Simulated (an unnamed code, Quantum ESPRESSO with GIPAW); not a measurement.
# Reading a 13C spectrum of YbH3CN3

A crystal of composition YbH3CN3 (one database entry, not always the ambient form) has the 13C spectrum and parameters below, calculated by GIPAW (PBEsol; shifts against TMS, scatter of the reference line 0.8 ppm; spans on the shift scale).

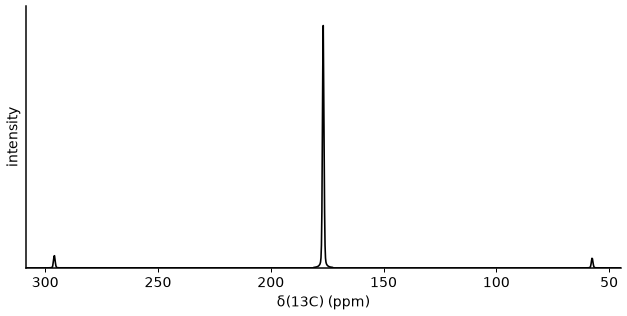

Simulated spectrum: 13C MAS at 30 kHz, 23.5 T (251.6 MHz), lines broadened by 0.8 ppm; rigid lattice, with dipolar and J couplings left out. Lines over 1.5 % of the strongest (ppm: area): 295.9: 0.05, 176.7: 1.00, 57.5: 0.04.

| line | δ_iso (ppm) | relative area | span (ppm) | skew |
| --- | --- | --- | --- | --- |
| A | 176.7 | 1 | 149.2 | 1.00 |

**Question.** What do these values say of the surroundings and site symmetry of C?

A: skew ±1 point to an axis of order three or more.  The structure behind these values (space group P6_3/m; other structures could give like values):

| line | surroundings | neighbours | bonds (Å) | site symmetry |
| --- | --- | --- | --- | --- |
| A | CN3 | 3 | 1.362 | -6 |

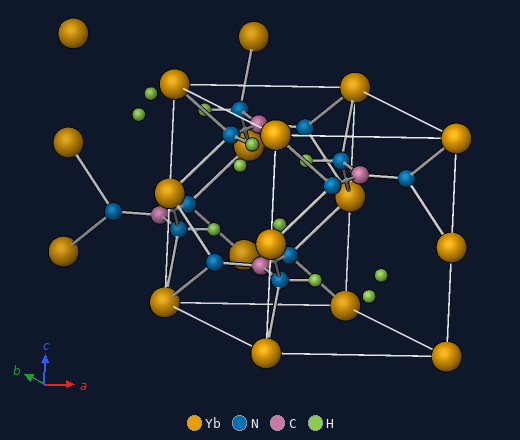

The structure (ytterbium orange, nitrogen blue, carbon pink, hydrogen green). Bonds to atoms that aren't drawn are left out. 1×2×1 cells are drawn. Some periodic images of atoms are drawn too.

Measured cost of this study's runs, whether or not they are used above (PBEsol, YbH3CN3, 16 atoms, k-mesh 3×3×2, cutoff 55 Ry), all on 4 MPI ranks of Arm Neoverse V1, shared host:

| program | run | wall time |
| --- | --- | --- |
| Quantum ESPRESSO | SCF | 29 s |
| Quantum ESPRESSO's gipaw.x | NMR shieldings | 2.9 min |

Each time is that of one step. Some steps read the files of earlier runs, which need not all be listed here.

[Hosts, paths, dates, database ids (printed as entryN), source tags and the programs' standing remarks are cut or masked in the printed files.]

[This study's Quantum ESPRESSO runs used a patched development version (8.0dev).]
